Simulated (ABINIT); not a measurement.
# Excitons of Cs2InAgCl6 (Fm-3m): kernels and approximations, part 2 of 2

Aim: the absorption spectrum of Cs2InAgCl6 (Fm-3m) with electron-hole interaction, and what each part of the kernel does.

ABINIT 10.8.3; PBEsol and many-body steps on it, plane waves. Known limits of the many-body steps: not at the basis limit; d shell near the gap, gap tends to lie low; no spin-orbit coupling; coarse k mesh; bindings not settled in the k mesh.

So far. Step 4 (Self-energy, 2×2×2 mesh, 190 bands, screening to 98 eV): The gap on the mesh goes from 1.04 eV to 3.12 eV, a correction of +2.07 eV. Step 5 (Excitons): The lowest state lies at 2.358 eV, 0.757 eV under the direct gap.

## Step 6: Triplet (no exchange term)

Level of this step: Bethe-Salpeter equation on PBEsol with a scissors shift, plane waves, norm-conserving pseudopotentials (ABINIT).

Input file run.abi:

```
acell 3*1.0 Angstrom
rprim 
  0.000000000000 5.234500000000 5.234500000000
  5.234500000000 0.000000000000 5.234500000000
  5.234500000000 5.234500000000 0.000000000000
ntypat 4
znucl 55 49 47 17
natom 10
typat 1 1 2 3 4 4 4 4 4 4
xred 
  0.250000000000 0.250000000000 0.250000000000
  0.750000000000 0.750000000000 0.750000000000
  0.000000000000 0.000000000000 0.000000000000
  0.500000000000 0.500000000000 0.500000000000
  0.760210000000 0.239790000000 0.239790000000
  0.239790000000 0.760210000000 0.239790000000
  0.239790000000 0.760210000000 0.760210000000
  0.760210000000 0.239790000000 0.760210000000
  0.239790000000 0.239790000000 0.760210000000
  0.760210000000 0.760210000000 0.239790000000
pp_dirpath "pseudos"
pseudos "Cs.upf, In.upf, Ag.upf, Cl.upf"
ecut 39
ngkpt 2 2 2
nshiftk 1
shiftk 0 0 0
kptopt 1
chksymbreak 0
istwfk *1
occopt 1
irdwfk 1
optdriver 99
bs_calctype 1
mbpt_sciss 2.070 eV
bs_loband 32
nband 52
bs_exchange_term 0
bs_coulomb_term 11
bs_coupling 0
bs_algorithm 1
bs_freq_mesh 0 7 0.05 eV
zcut 0.15 eV
ecuteps 3.6
ecutwfn 19.5
inclvkb 2
irdscr 1
indata_prefix "in"
outdata_prefix "out"
tmpdata_prefix "tmp"
```

Started as:

```console
> OMP_NUM_THREADS=1 mpirun -n 4 abinit run.abi > log
```

Numbers of over 12 decimals in the logs are rounded to 6 here.

Output:

```text
.Version 10.8.3 of ABINIT. v10.8.2 released Aug 2026.

 Symmetries : space group Fm -3 m (#225); Bravais cF (face-center cubic)
[... echo of the input left out ...]
== DATASET  1 ==================================================================
-   mpi_nproc: 4, omp_nthreads: 1 (-1 if OMP is not activated)

--- !DatasetInfo
iteration_state: {dtset: 1, }
dimensions: {natom: 10, nkpt: 3, mband: 52, nsppol: 1, nspinor: 1, nspden: 1, mpw: 7992, }
cutoff_energies: {ecut:  19.5, pawecutdg:  -1.0, }
electrons: {nelect:   1.00000000E+02, charge:   0.00000000E+00, occopt:   1.00000000E+00, tsmear:   1.00000000E-02, }

 Exciton: Calculation of dielectric properties by solving the Bethe-Salpeter equation
 in frequency domain and reciprocal space on a transitions basis set.
 Based on a program developed by L. Reining, V. Olevano, F. Sottile,
 S. Albrecht, and G. Onida. Incorporated in ABINIT by M. Giantomassi.

.Using double precision arithmetic ; gwpc =  8

[... cell and pseudopotentials left out ...]
--------------------------------------------------------------------------------

 ==== K-mesh for the wavefunctions ====
 Number of points in the irreducible wedge :     3
[... list of points left out ...]
 Together with 48 symmetry operations and time-reversal symmetry
 yields     8 points in the full Brillouin Zone.

 ==== Q-mesh for the screening function ====
 Number of points in the irreducible wedge :     3
[... list of points left out ...]
 Together with 48 symmetry operations and time-reversal symmetry
 yields     8 points in the full Brillouin Zone.

 vcoul_init : cutoff-mode = AUXILIARY_FUNCTION
 q-points for optical limit:   1
     1)      0.000010    0.000020    0.000030
 setmesh: FFT mesh size selected  =    40x   40x   40
[...]
q = (  1.574324  1.574324  0.000000) [r.l.u.]
 Number of electrons calculated from density =   99.9396; Expected =  100.0000
 average of density, n =  0.051628
 r_s =    1.6660
 omega_plasma =   21.9179 [eV]

. Writing resonant excitonic Hamiltonian on file out_BSR; file size=   0.00 [Gb].
 Direct diagonalization of the resonant excitonic Hamiltonian, Matrix size= 304
. Using LAPACK sequential version.
 Excitonic eigenvalues in eV up to n=   32
   2.33369   2.33574   3.31525   3.31592   3.31607   3.64888   3.64946   3.64969
   3.74944   3.75018   3.75030   3.94502   3.94553   3.94645   4.69951   4.70230
   4.70236   4.76520   4.80389   4.87937   4.87941   4.87953   4.94735   4.95042
   4.95057   4.96402   4.98860   4.98864   5.06165   5.06659   5.10388   5.10890

 First excitonic eigenvalue=    2.33 [eV]
 Last  excitonic eigenvalue=   10.12 [eV]

 GW  direct gap       3.11  0.00 [eV]
 EXC direct gap       2.33  0.00 [eV]
 EXC binding energy   0.78  0.00 [eV]

 Excitonic eigenvalues up to the GW energy gap [eV]
  1 (  2.33  0.00)
  2 (  2.34  0.00)

 Macroscopic dielectric function:
 omega [eV] <KS_RPA_nlf>  <GW_RPA_nlf>  <BSE>
   0.0000   2.2781   0.0000   1.7953   0.0000   1.9562   0.0000
   0.0500   2.2784   0.0020   1.7954   0.0004   1.9563   0.0007
   0.1000   2.2794   0.0039   1.7956   0.0008   1.9566   0.0014
[...]
0.4000   2.2991   0.0163   1.7995   0.0032   1.9638   0.0059
   0.4500   2.3049   0.0186   1.8007   0.0036   1.9659   0.0066

 Writing KS-RPA macroscopic dielectric function without local fields to file: out_RPA_NLF_MDF
 Writing GW-RPA macroscopic dielectric function without local fields to file: out_GW_NLF_MDF
 Writing EXC Macroscopic dielectric function to file: out_EXC_MDF

== END DATASET(S) ==============================================================
================================================================================

 -outvars: echo values of variables after computation  --------
           etotal      0.0000000000E+00
            nband          52
             nkpt           3
          spgroup         225
 [... the other variables as echoed above ...]

 Calculation completed.
```

The job ended after 47 s (4 MPI ranks of Arm Neoverse V1, shared host; peak memory 1.5 GiB; 3.1 min of CPU time).

The lowest triplet lies at 2.334 eV; without spin-orbit coupling triplets are dark, so no spectrum is read.

## Step 7: Beyond Tamm-Dancoff

run.abi: that of step 6 with these lines changed.

```diff
@@ -36,5 +36,5 @@
 nband 52
-bs_exchange_term 0
+bs_exchange_term 1
 bs_coulomb_term 11
-bs_coupling 0
+bs_coupling 1
 bs_algorithm 1
```

Output:

```text
.Version 10.8.3 of ABINIT. v10.8.2 released Aug 2026.

 Symmetries : space group Fm -3 m (#225); Bravais cF (face-center cubic)
[... echo of the input left out ...]
== DATASET  1 ==================================================================
-   mpi_nproc: 4, omp_nthreads: 1 (-1 if OMP is not activated)

--- !DatasetInfo
iteration_state: {dtset: 1, }
dimensions: {natom: 10, nkpt: 3, mband: 52, nsppol: 1, nspinor: 1, nspden: 1, mpw: 7992, }
cutoff_energies: {ecut:  19.5, pawecutdg:  -1.0, }
electrons: {nelect:   1.00000000E+02, charge:   0.00000000E+00, occopt:   1.00000000E+00, tsmear:   1.00000000E-02, }

 Exciton: Calculation of dielectric properties by solving the Bethe-Salpeter equation
 in frequency domain and reciprocal space on a transitions basis set.
 Based on a program developed by L. Reining, V. Olevano, F. Sottile,
 S. Albrecht, and G. Onida. Incorporated in ABINIT by M. Giantomassi.

.Using double precision arithmetic ; gwpc =  8

[... cell and pseudopotentials left out ...]
--------------------------------------------------------------------------------

 ==== K-mesh for the wavefunctions ====
 Number of points in the irreducible wedge :     3
[... list of points left out ...]
 Together with 48 symmetry operations and time-reversal symmetry
 yields     8 points in the full Brillouin Zone.

 ==== Q-mesh for the screening function ====
 Number of points in the irreducible wedge :     3
[... list of points left out ...]
 Together with 48 symmetry operations and time-reversal symmetry
 yields     8 points in the full Brillouin Zone.

 vcoul_init : cutoff-mode = AUXILIARY_FUNCTION
 q-points for optical limit:   1
     1)      0.000010    0.000020    0.000030
 setmesh: FFT mesh size selected  =    40x   40x   40
[...]
q = (  1.817873  0.000000  0.000000) [r.l.u.]
 q = (  0.000000  1.817873  0.000000) [r.l.u.]
 q = (  0.000000  0.000000  1.817873) [r.l.u.]
 q = (  0.000000  1.574324  1.574324) [r.l.u.]
 q = (  1.574324  0.000000  1.574324) [r.l.u.]
 q = (  1.574324  1.574324  0.000000) [r.l.u.]
 Number of electrons calculated from density =   99.9396; Expected =  100.0000
 average of density, n =  0.051628
 r_s =    1.6660
 omega_plasma =   21.9179 [eV]

. Writing resonant excitonic Hamiltonian on file out_BSR; file size=   0.00 [Gb].
. Writing coupling excitonic Hamiltonian on file out_BSC; file size=   0.00 [Gb].
. Direct diagonalization of the full excitonic Hamiltonian, Matrix size= 608
. Using LAPACK sequential version to solve FHv = ev with H positive definite.
 First excitonic eigenvalue:    2.36 [eV].
 Last  excitonic eigenvalue:   10.40 [eV].

 GW  direct gap       3.11  0.00 [eV]
 EXC direct gap       2.36  0.00 [eV]
 EXC binding energy   0.75  0.00 [eV]

 Excitonic eigenvalues up to the GW energy gap [eV]
305 (  2.36  0.00)
306 (  2.36  0.00)

 Macroscopic dielectric function:
 omega [eV] <KS_RPA_nlf>  <GW_RPA_nlf>  <BSE>
   0.0000   2.2781   0.0000   1.7953   0.0000   1.9265  -0.0000
   0.0500   2.2784   0.0020   1.7954   0.0004   1.9267   0.0007
   0.1000   2.2794   0.0039   1.7956   0.0008   1.9270   0.0013
[...]
0.4000   2.2991   0.0163   1.7995   0.0032   1.9337   0.0054
   0.4500   2.3049   0.0186   1.8007   0.0036   1.9356   0.0061

 Writing KS-RPA macroscopic dielectric function without local fields to file: out_RPA_NLF_MDF
 Writing GW-RPA macroscopic dielectric function without local fields to file: out_GW_NLF_MDF
 Writing EXC Macroscopic dielectric function to file: out_EXC_MDF

== END DATASET(S) ==============================================================
================================================================================

 -outvars: echo values of variables after computation  --------
           etotal      0.0000000000E+00
            nband          52
             nkpt           3
          spgroup         225
 [... the other variables as echoed above ...]

 Calculation completed.
```

The job ended after 60 s (4 MPI ranks; peak memory 1.5 GiB).

Numbers from this step:

| Quantity | Value |
| --- | --- |
| direct gap of the transition levels | 3.115 eV |
| transitions in the window | 304 |
| lowest state | 2.36 eV |
| binding of the lowest state below the direct gap | 0.7550 eV |
| Coulomb term of one mesh cell | 0.7676 eV |

The binding is 0.98 times the screened Coulomb term of one mesh cell (0.77 eV), so it is not shown settled.

The lowest state lies at 2.360 eV, 0.755 eV under the direct gap.

The ε₂ has structure finer than the step of the table below, so its rows give means over 0.25 eV, whole bins alone (the curve runs from 0 to 6.95 eV). Peaks (eV: height): BSE 3.700: 3.95, 4.800: 5.79, 6.200: 2.09; no electron-hole interaction 4.350: 2.99, 5.550: 6.51; Kohn-Sham, no shift 2.300: 3.03, 3.450: 6.36, 4.900: 2.31, 5.950: 1.84.

Mean over the three Cartesian directions of q; broadening 0.15 eV; transition window only. Limits: finite bands, cutoff and mesh; d shell near the gap, gap tends to lie low; no spin-orbit coupling; coarse k mesh; exciton not shown settled in the k mesh. The ε₂ by photon energy; means over each step:

```
photon energy (eV)      BSE  no electron-hole interaction  Kohn-Sham, no shift
              0.25  0.00337                       0.00200              0.00997
              0.50  0.00687                       0.00404               0.0210
              0.75   0.0107                       0.00623               0.0347
              1.00   0.0150                        0.0086               0.0534
              1.25   0.0201                        0.0112               0.0826
              1.50   0.0265                        0.0143                0.136
              1.75   0.0346                        0.0179                0.263
              2.00   0.0457                        0.0223                0.739
              2.25   0.0618                        0.0279                 2.39
              2.50   0.0869                        0.0353                 1.35
              2.75    0.131                        0.0454                0.601
              3.00    0.224                        0.0603                0.782
              3.25    0.489                        0.0840                 2.40
              3.50     1.73                         0.127                 5.29
              3.75     3.10                         0.222                 1.80
              4.00     1.07                         0.530                0.809
              4.25    0.748                          1.95                0.753
              4.50     1.62                          1.89                0.729
              4.75     4.75                         0.676                 1.60
              5.00     2.25                         0.668                 1.73
              5.25    0.779                          1.63                0.722
              5.50    0.797                          5.17                0.665
              5.75    0.751                          2.67                 1.43
              6.00     1.12                         0.902                 1.57
              6.25     1.66                         0.787                0.991
              6.50    0.712                         0.680                0.536
              6.75    0.494                          1.23                0.204
```

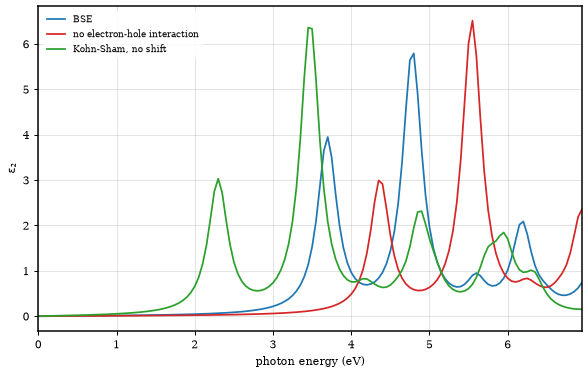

ε₂ against photon energy.

## Step 8: Model screening

run.abi: that of step 7 with these lines changed.

```diff
@@ -34,9 +34,9 @@
 mbpt_sciss 2.070 eV
-bs_loband 32
-nband 52
+bs_loband 29
+nband 57
 bs_exchange_term 1
-bs_coulomb_term 11
-bs_coupling 1
-bs_algorithm 1
-bs_freq_mesh 0 7 0.05 eV
+bs_coulomb_term 21
+bs_coupling 0
+bs_algorithm 2
+bs_freq_mesh 0 9 0.05 eV
 zcut 0.15 eV
@@ -45,3 +45,6 @@
 inclvkb 2
-irdscr 1
+mdf_epsinf 4.04
+irdden 1
+bs_haydock_niter 300
+bs_haydock_tol -0.02 0
 indata_prefix "in"
```

Output:

```text
.Version 10.8.3 of ABINIT. v10.8.2 released Aug 2026.

 Symmetries : space group Fm -3 m (#225); Bravais cF (face-center cubic)
[... echo of the input left out ...]
== DATASET  1 ==================================================================
-   mpi_nproc: 4, omp_nthreads: 1 (-1 if OMP is not activated)

--- !DatasetInfo
iteration_state: {dtset: 1, }
dimensions: {natom: 10, nkpt: 3, mband: 57, nsppol: 1, nspinor: 1, nspden: 1, mpw: 7992, }
cutoff_energies: {ecut:  19.5, pawecutdg:  -1.0, }
[...]
0.0500   3.1711   0.0023   2.4780   0.0005   2.7245   0.0009
   0.1000   3.1722   0.0045   2.4783   0.0011   2.7250   0.0018
[...]
0.4000   3.1951   0.0189   2.4836   0.0043   2.7339   0.0072
   0.4500   3.2018   0.0215   2.4851   0.0048   2.7364   0.0082

== END DATASET(S) ==============================================================
================================================================================

 -outvars: echo values of variables after computation  --------
           etotal      0.0000000000E+00
            nband          57
             nkpt           3
          spgroup         225
 [... the other variables as echoed above ...]

 Calculation completed.
```

Elapsed: 3.9 min, on 4 MPI ranks; peak memory 1.5 GiB.

This step gave:

* direct gap of the transition levels: 3.115 eV
* transitions in the window: 1232
* Coulomb term of one mesh cell: 0.7676 eV

## Step 9: The runs together

Times are wall times on 4 MPI ranks of Arm Neoverse V1, shared host, good to a factor of about two.

```
                       run   mesh  transitions  broadening (eV)  direct gap (eV)  lowest state (eV)  binding (eV)  mesh cell's term (eV)  tallest peak (eV)  height     time
                  excitons  2×2×2         1232             0.15            3.115              2.358         0.757                  0.768               4.75    6.89    4 min
triplet (no exchange term)  2×2×2          304             0.15            3.115              2.334         0.781                  0.768                  -       -     47 s
       beyond Tamm-Dancoff  2×2×2          304             0.15            3.115              2.360         0.755                  0.768               4.80    5.79     60 s
           model screening  2×2×2         1232             0.15            3.115                  -             -                  0.768               4.80    6.94  3.9 min
```

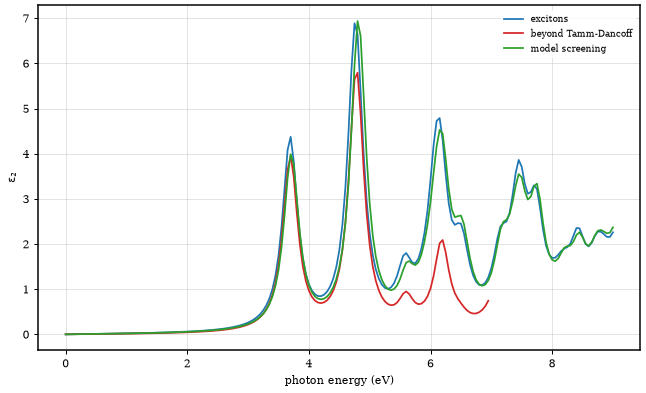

The spectra of the runs.

## Step 10: Summary of results

- excitons: lowest state 2.358 eV (not settled in the k mesh)
- triplet (no exchange term): lowest state 2.334 eV (not settled in the k mesh)
- beyond Tamm-Dancoff: lowest state 2.360 eV (not settled in the k mesh)
- model screening: tallest peak 4.8 eV

What this shows: On the 2×2×2 mesh the lowest exciton lies at 2.358 eV, 0.757 eV below the direct gap; one cell of the mesh carries a screened Coulomb term of 0.77 eV, so this binding is not shown settled. That state is dark or weak; the first strong one lies at 3.690 eV. Bindings below are those of the lowest state. Triplet (no exchange term), against «excitons (2×2×2)»: the lowest state moves by −0.025 eV (keys changed: bs_loband, nband, bs_exchange_term and bs_freq_mesh). Triplets are dark. Beyond Tamm-Dancoff, against «excitons (2×2×2)»: the lowest state stays within 0.01 eV (keys changed: bs_loband, nband, bs_coupling and bs_freq_mesh). Model screening, against «excitons (2×2×2)»: the tallest peak goes from 4.75 eV to 4.80 eV (keys changed: bs_coulomb_term, bs_algorithm, irdscr, mdf_epsinf, irdden, bs_haydock_niter and bs_haydock_tol). For «beyond Tamm-Dancoff» the program prints the energy to 0.01 eV alone, so further digits and smaller shifts mean nothing. A rigid shift treats all transitions alike. In the G0W0 table the openings from the upper filled bands to the empty bands at the same k run from +1.51 to +2.07 eV (median +1.79), where the shift is +2.07 eV, so peaks stand off by such differences. Lines within a few meV of each other can be one level split by numerical noise, or distinct levels. Screening is static and electronic alone, and only transitions inside the band window count. The 2×2×2 mesh is coarse for this cell, which bears on the long-range parts of exchange and screening. A d shell, filled or nearly so, lies near the gap. One-shot GW converges very slowly in bands there, not always from below, and on a semilocal start the gap tends to come out low; starts rich in exact exchange can overshoot instead. The many-body steps are scalar-relativistic: spin-orbit coupling is not in them.

[Paths, hosts, dates, memory and timing lines, banners, echoed tables and standing remarks are left out of the program output.]

[Logs are printed without paths, hosts, clocks, repeated set-up lines and the standing remarks that a program may print on its own settings, such as how far it seeks lower states.]

[Runs of the session that timed out or met a known fault of the program may be left out.]

[Hosts, paths, dates, database ids (printed as entryN), source tags and the programs' standing remarks are cut or masked in the printed files.]

[G0W0 gaps are taken among the corrected bands and points alone; a level outside them can change the order at an edge.]

[Where the unnamed code stands beside ABINIT at settings called matched, ABINIT's density can come from a denser mesh and the files from another edition; pairs whose starting gaps differed by over 0.03 eV were left out, so agreement reads better than it is.]
